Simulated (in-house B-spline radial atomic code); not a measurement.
# Pb³³⁺: excited configurations

Aim: the energies of several excited configurations of Pb³³⁺ above a reference configuration, each from its own self-consistent run.

The numbers are computed with in-house B-spline radial atomic code version 1 (Dirac-Hartree-Fock, average of configuration, Fermi nucleus, basis-set limit), except any that are marked as measured or tabulated.

## Step 1: The system

| Item | Value |
| --- | --- |
| element | lead (Z = 82) |
| charge | +33 |
| electrons | 49 |
| configuration | [Kr] 4d10 4f3 |
| Hamiltonian | Dirac-Coulomb |
| nucleus | Fermi, rms radius 5.501 fm |

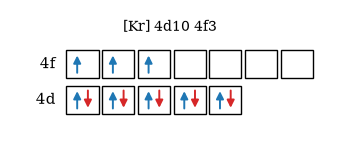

Occupation of the outer shells (arrows by Hund's rule).

The boxes only draw the lowest term's filling; these runs average over all states of the configuration.

Input settings:

```ini
Z = 82
electrons = 49.0
configuration = [Kr] 4d10 4f3
hamiltonian = dirac
method = hf
spin_polarised = False
nucleus = fermi
rms_radius = 5.5012
mass_number = 208
atomic_mass = 207.976652005
speed_of_light = 137.035999084
```

From the earlier run of the reference: total energy -20342.718334 hartree. Levels, eight at most:

```tsv
orbital	occupation	energy (eV)	<r> (bohr)
3d5/2	6	-3759.78	0.1607
4s1/2	2	-2048.64	0.3663
4p1/2	2	-1916.77	0.3647
4p3/2	4	-1775.13	0.3907
4d3/2	4	-1559.33	0.3846
4d5/2	6	-1530.91	0.3925
4f5/2	1.28571	-1282.09	0.3680
4f7/2	1.71429	-1274.78	0.3713
```

## Step 2: [Kr] 4d9 4f3 8d1

The settings differ from step 1 so:

```diff
@@ -2,3 +2,3 @@
 electrons = 49.0
-configuration = [Kr] 4d10 4f3
+configuration = [Kr] 4d9 4f3 8d1
 hamiltonian = dirac
```

From the run's result record (rounded, not every field):

```text
status: converged
scf [iteration, energy, orbital gradient]:
  - [1, -20210.0703083, 5.06]
  - [2, -20291.7904111, 1.14]
  - [3, -20296.1295117, 0.427]
  - [4, -20296.7640866, 0.161]
  - [5, -20296.8640718, 0.0416]
  - [6, -20296.8705861, 0.00111]
  - [7, -20296.870591, 1.03e-05]
  - [8, -20296.870591, 3.17e-07]
energy [hartree]: {"total": -20296.870591, "kinetic": 23689.4198507, "nuclear": -49010.1015919, "coulomb": 5349.513804, "exact_exchange": -325.70265377}
breit [hartree]: {"gaunt": 27.44362, "retardation": -2.89677, "frequency_dependence": -0.5649509}
qed [hartree]: {"self_energy": 20.9675, "uehling": -4.450195, "wichmann_kroll": 0.204837}
recoil [hartree]: 0.03267962
total_with_corrections [hartree]: -20256.1338783
orbitals [hartree, bohr; first row names the columns]:
  - ["name", "occ", "eps", "<r>"]
  - ["1s1/2", 2.0, -3303.4841, 0.016054]
  - ["2s1/2", 2.0, -635.57698, 0.066887]
  - ["2p1/2", 2.0, -611.15635, 0.054955]
  - ["2p3/2", 4.0, -530.59586, 0.063833]
  - ["3s1/2", 2.0, -190.93452, 0.17291]
  - ["3p1/2", 2.0, -180.03455, 0.16358]
  - ["3p3/2", 4.0, -161.63618, 0.17926]
  - ["3d3/2", 4.0, -144.02441, 0.15601]
  - ["3d5/2", 6.0, -140.15051, 0.16076]
  - ["4s1/2", 2.0, -76.830017, 0.36488]
  - ["4p1/2", 2.0, -71.959807, 0.36309]
  - ["4p3/2", 4.0, -66.700551, 0.38881]
  - ["4d3/2", 3.6, -58.861189, 0.38186]
  - ["4d5/2", 5.4, -57.802826, 0.38959]
  - ["4f5/2", 1.2857, -48.685589, 0.36435]
  - ["4f7/2", 1.7143, -48.411488, 0.36763]
  - ["8d3/2", 0.4, -10.797099, 2.2826]
  - ["8d5/2", 0.6, -10.723975, 2.2987]
sum_r [bohr^k]: {"-1": 597.7433, "1": 13.39026, "2": 9.772885}
energy_minus_base [hartree]: 45.8477432
energy_minus_base_with_corrections [hartree]: 45.8150131
```

Run time: 1 s. Hardware: 1 thread, shared host.

energy_minus_base is the energy less that of the reference run.

## Step 3: Configuration [Kr] 4d9 4f3 5f1

The settings differ from step 2 so:

```diff
@@ -2,3 +2,3 @@
 electrons = 49.0
-configuration = [Kr] 4d9 4f3 8d1
+configuration = [Kr] 4d9 4f3 5f1
 hamiltonian = dirac
```

Results of the run:

```text
status: converged
scf [iteration, energy, orbital gradient]:
  - [1, -20226.7234324, 5.05]
  - [2, -20308.3574361, 1.12]
  - [3, -20312.6955278, 0.42]
  - [4, -20313.3269713, 0.159]
  - [5, -20313.4274329, 0.0413]
  - [6, -20313.4337071, 0.000971]
  - [7, -20313.433711, 1.49e-05]
  - [8, -20313.433711, 3.89e-07]
energy [hartree]: {"total": -20313.433711, "kinetic": 23705.6591765, "nuclear": -49086.8558201, "coulomb": 5393.72219324, "exact_exchange": -325.959260583}
breit [hartree]: {"gaunt": 27.44363, "retardation": -2.897224, "frequency_dependence": -0.5648265}
qed [hartree]: {"self_energy": 20.9666, "uehling": -4.450085, "wichmann_kroll": 0.2048319}
recoil [hartree]: 0.03268499
total_with_corrections [hartree]: -20272.698108
orbitals [hartree, bohr; first row names the columns]:
  - ["name", "occ", "eps", "<r>"]
  - ["1s1/2", 2.0, -3302.5438, 0.016054]
  - ["2s1/2", 2.0, -634.61488, 0.066886]
  - ["2p1/2", 2.0, -610.19928, 0.054954]
  - ["2p3/2", 4.0, -529.63475, 0.063831]
  - ["3s1/2", 2.0, -189.97083, 0.17293]
  - ["3p1/2", 2.0, -179.07027, 0.16361]
  - ["3p3/2", 4.0, -160.67763, 0.17929]
  - ["3d3/2", 4.0, -143.06126, 0.15604]
  - ["3d5/2", 6.0, -139.18823, 0.1608]
  - ["4s1/2", 2.0, -75.966198, 0.36523]
  - ["4p1/2", 2.0, -71.095834, 0.36349]
  - ["4p3/2", 4.0, -65.851234, 0.38931]
  - ["4d3/2", 3.6, -58.008507, 0.38254]
  - ["4d5/2", 5.4, -56.95416, 0.39031]
  - ["4f5/2", 1.2857, -47.827357, 0.36411]
  - ["4f7/2", 1.7143, -47.555001, 0.36739]
  - ["5f5/2", 0.42857, -27.3761, 0.76082]
  - ["5f7/2", 0.57143, -27.28067, 0.76414]
sum_r [bohr^k]: {"-1": 598.6794, "1": 11.87045, "2": 4.560358}
energy_minus_base [hartree]: 29.2846232
energy_minus_base_with_corrections [hartree]: 29.2507835
```

It took 0.93 s on 1 thread, shared host.

## Step 4: Configuration [Kr] 4d10 4f2 7s1

The settings differ from step 3 so:

```diff
@@ -2,3 +2,3 @@
 electrons = 49.0
-configuration = [Kr] 4d9 4f3 5f1
+configuration = [Kr] 4d10 4f2 7s1
 hamiltonian = dirac
```

Results of the run:

```text
status: converged
scf [iteration, energy, orbital gradient]:
  - [1, -20229.3027945, 4.56]
  - [2, -20308.2094678, 0.954]
  - [3, -20311.8664577, 0.356]
  - [4, -20312.4162134, 0.137]
  - [5, -20312.507359, 0.0331]
  - [6, -20312.5125167, 0.000807]
  - [7, -20312.5125191, 1.46e-05]
  - [8, -20312.5125191, 1.92e-07]
energy [hartree]: {"total": -20312.5125191, "kinetic": 23707.9732292, "nuclear": -49054.6231368, "coulomb": 5362.30530089, "exact_exchange": -328.167912393}
breit [hartree]: {"gaunt": 27.49003, "retardation": -2.902753, "frequency_dependence": -0.5649273}
qed [hartree]: {"self_energy": 20.97597, "uehling": -4.451724, "wichmann_kroll": 0.2049042}
recoil [hartree]: 0.03272379
total_with_corrections [hartree]: -20271.7282896
orbitals [hartree, bohr; first row names the columns]:
  - ["name", "occ", "eps", "<r>"]
  - ["1s1/2", 2.0, -3302.9758, 0.016054]
  - ["2s1/2", 2.0, -635.19272, 0.066897]
  - ["2p1/2", 2.0, -610.73743, 0.054965]
  - ["2p3/2", 4.0, -530.20319, 0.063846]
  - ["3s1/2", 2.0, -190.78832, 0.17295]
  - ["3p1/2", 2.0, -179.86734, 0.16363]
  - ["3p3/2", 4.0, -161.48226, 0.17931]
  - ["3d3/2", 4.0, -143.8423, 0.15585]
  - ["3d5/2", 6.0, -139.9751, 0.16059]
  - ["4s1/2", 2.0, -76.721326, 0.36469]
  - ["4p1/2", 2.0, -71.863917, 0.36293]
  - ["4p3/2", 4.0, -66.595472, 0.38859]
  - ["4d3/2", 4.0, -58.658872, 0.38195]
  - ["4d5/2", 6.0, -57.597784, 0.3897]
  - ["4f5/2", 0.85714, -48.580485, 0.36397]
  - ["4f7/2", 1.1429, -48.305001, 0.36725]
  - ["7s1/2", 1.0, -16.669589, 1.5376]
sum_r [bohr^k]: {"-1": 598.2863, "1": 12.65342, "2": 6.539793}
energy_minus_base [hartree]: 30.2058151
energy_minus_base_with_corrections [hartree]: 30.2206019
```

It took 0.86 s on 1 thread, shared host.

## Step 5: Configuration [Kr] 4d10 4f2 8f1

The settings differ from step 4 so:

```diff
@@ -2,3 +2,3 @@
 electrons = 49.0
-configuration = [Kr] 4d10 4f2 7s1
+configuration = [Kr] 4d10 4f2 8f1
 hamiltonian = dirac
```

Results of the run:

```text
status: converged
scf [iteration, energy, orbital gradient]:
  - [1, -20222.3944595, 4.56]
  - [2, -20301.7923957, 0.95]
  - [3, -20305.2017766, 0.354]
  - [4, -20305.7200069, 0.135]
  - [5, -20305.8081448, 0.0319]
  - [6, -20305.8127479, 0.000742]
  - [7, -20305.8127501, 1.08e-05]
  - [8, -20305.8127501, 3.34e-07]
energy [hartree]: {"total": -20305.8127501, "kinetic": 23699.4602477, "nuclear": -49027.7492877, "coulomb": 5350.56950353, "exact_exchange": -328.093213634}
breit [hartree]: {"gaunt": 27.48188, "retardation": -2.901877, "frequency_dependence": -0.5650619}
qed [hartree]: {"self_energy": 20.96767, "uehling": -4.450009, "wichmann_kroll": 0.2048286}
recoil [hartree]: 0.03270198
total_with_corrections [hartree]: -20265.0426188
orbitals [hartree, bohr; first row names the columns]:
  - ["name", "occ", "eps", "<r>"]
  - ["1s1/2", 2.0, -3303.2642, 0.016054]
  - ["2s1/2", 2.0, -635.45034, 0.066897]
  - ["2p1/2", 2.0, -611.00386, 0.054964]
  - ["2p3/2", 4.0, -530.46584, 0.063845]
  - ["3s1/2", 2.0, -191.0251, 0.17295]
  - ["3p1/2", 2.0, -180.10993, 0.16363]
  - ["3p3/2", 4.0, -161.72365, 0.1793]
  - ["3d3/2", 4.0, -144.08708, 0.15584]
  - ["3d5/2", 6.0, -140.2193, 0.16058]
  - ["4s1/2", 2.0, -76.946929, 0.36471]
  - ["4p1/2", 2.0, -72.095122, 0.3629]
  - ["4p3/2", 4.0, -66.825586, 0.38855]
  - ["4d3/2", 4.0, -58.89078, 0.3819]
  - ["4d5/2", 6.0, -57.829278, 0.38964]
  - ["4f5/2", 0.85714, -48.813757, 0.36381]
  - ["4f7/2", 1.1429, -48.538111, 0.36708]
  - ["8f5/2", 0.42857, -9.9816676, 2.3805]
  - ["8f7/2", 0.57143, -9.9608999, 2.3859]
sum_r [bohr^k]: {"-1": 597.9586, "1": 13.49821, "2": 10.30841}
energy_minus_base [hartree]: 36.9055841
energy_minus_base_with_corrections [hartree]: 36.9062726
```

Wall time 1 s (1 thread, shared host).

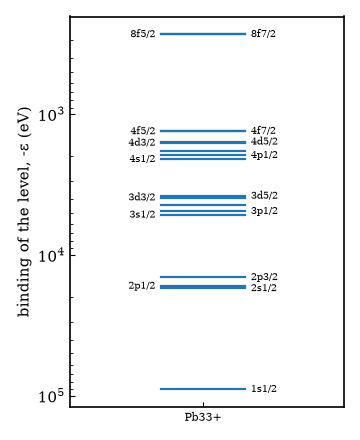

Orbital energies of this run on a logarithmic scale.

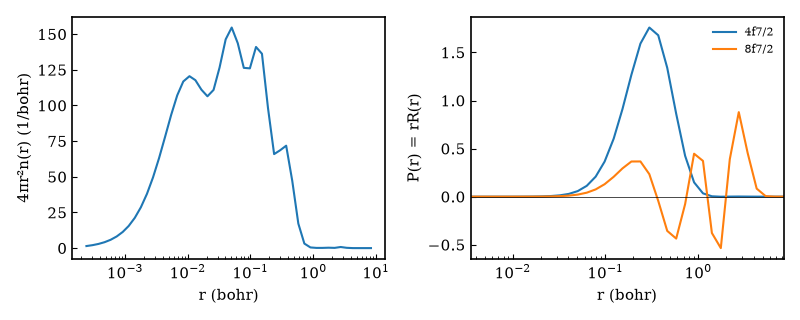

Radial density (left) and the radial functions of 4f7/2, 8f7/2 (right).

On the record's full grid the radial density has clear maxima near r = 0.011, 0.050, 0.12, 0.37, 1.8, 2.8 bohr.

## Step 6: [Kr] 4d10 4f2 7g1

The settings differ from step 5 so:

```diff
@@ -2,3 +2,3 @@
 electrons = 49.0
-configuration = [Kr] 4d10 4f2 8f1
+configuration = [Kr] 4d10 4f2 7g1
 hamiltonian = dirac
```

Results of the run:

```text
status: converged
scf [iteration, energy, orbital gradient]:
  - [1, -20224.6364032, 4.56]
  - [2, -20303.7950951, 0.956]
  - [3, -20307.4459205, 0.353]
  - [4, -20307.9956763, 0.132]
  - [5, -20308.0870165, 0.0326]
  - [6, -20308.0921575, 0.000788]
  - [7, -20308.0921601, 1.48e-05]
  - [8, -20308.0921601, 2.93e-07]
energy [hartree]: {"total": -20308.0921601, "kinetic": 23701.7349534, "nuclear": -49040.0088672, "coulomb": 5358.29624454, "exact_exchange": -328.114490833}
breit [hartree]: {"gaunt": 27.48045, "retardation": -2.901548, "frequency_dependence": -0.5650675}
qed [hartree]: {"self_energy": 20.96774, "uehling": -4.45002, "wichmann_kroll": 0.204829}
recoil [hartree]: 0.03271803
total_with_corrections [hartree]: -20267.3230577
orbitals [hartree, bohr; first row names the columns]:
  - ["name", "occ", "eps", "<r>"]
  - ["1s1/2", 2.0, -3303.1151, 0.016054]
  - ["2s1/2", 2.0, -635.30176, 0.066896]
  - ["2p1/2", 2.0, -610.85526, 0.054964]
  - ["2p3/2", 4.0, -530.3172, 0.063845]
  - ["3s1/2", 2.0, -190.86655, 0.17294]
  - ["3p1/2", 2.0, -179.95233, 0.16362]
  - ["3p3/2", 4.0, -161.56392, 0.17929]
  - ["3d3/2", 4.0, -143.93017, 0.15583]
  - ["3d5/2", 6.0, -140.06186, 0.16057]
  - ["4s1/2", 2.0, -76.776525, 0.36473]
  - ["4p1/2", 2.0, -71.92521, 0.36292]
  - ["4p3/2", 4.0, -66.656397, 0.38858]
  - ["4d3/2", 4.0, -58.72249, 0.38193]
  - ["4d5/2", 6.0, -57.661198, 0.38968]
  - ["4f5/2", 0.85714, -48.645906, 0.36393]
  - ["4f7/2", 1.1429, -48.370238, 0.36721]
  - ["7g7/2", 0.44444, -12.254279, 1.774]
  - ["7g9/2", 0.55556, -12.244991, 1.776]
sum_r [bohr^k]: {"-1": 598.1081, "1": 12.89041, "2": 7.492981}
energy_minus_base [hartree]: 34.6261741
energy_minus_base_with_corrections [hartree]: 34.6258337
```

Run time: 1.1 s. Hardware: 1 thread, shared host.

## Step 7: Energies above the reference

| net move | configuration | energy above the reference (eV) | with Breit, QED, recoil (eV) | largest <r> (bohr) |
| --- | --- | --- | --- | --- |
| 4d → 5f | [Kr] 4d9 4f3 5f1 | 796.88 | 795.95 | 0.764 |
| 4f → 7s | [Kr] 4d10 4f2 7s1 | 821.94 | 822.34 | 1.54 |
| 4f → 7g | [Kr] 4d10 4f2 7g1 | 942.23 | 942.22 | 1.78 |
| 4f → 8f | [Kr] 4d10 4f2 8f1 | 1004.25 | 1004.27 | 2.39 |
| 4d → 8d | [Kr] 4d9 4f3 8d1 | 1247.58 | 1246.69 | 2.30 |

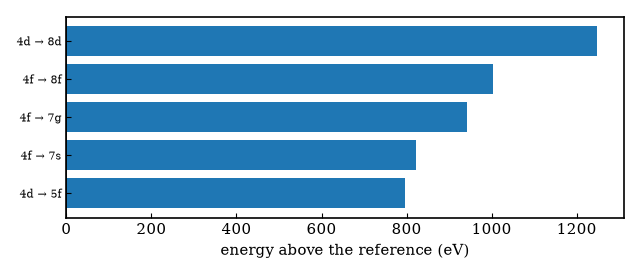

Energy of each configuration above the reference.

Quantum defects of the promoted electron, δ = n − ζ/√(−2ε) with ζ = 34 and ε its orbital energy in hartree:

| promotion | δ |
| --- | --- |
| 4d → 5f | 0.400 |
| 4f → 7s | 1.112 |
| 4f → 7g | 0.131 |
| 4f → 8f | 0.386 |
| 4d → 8d | 0.668 |

What this shows: The energies run from 796.88 eV (4d → 5f) to 1247.58 eV (4d → 8d). The defect is largest for 7s (1.11) and least for 7g (0.13): low angular momentum penetrates the core, high angular momentum stays outside it. Two partly filled shells share a symmetry and can mix in the average, which may lower the energy, for: 4d → 5f; 4f → 8f; 4d → 8d. These are averages over configurations, without correlation, not spectroscopic levels.
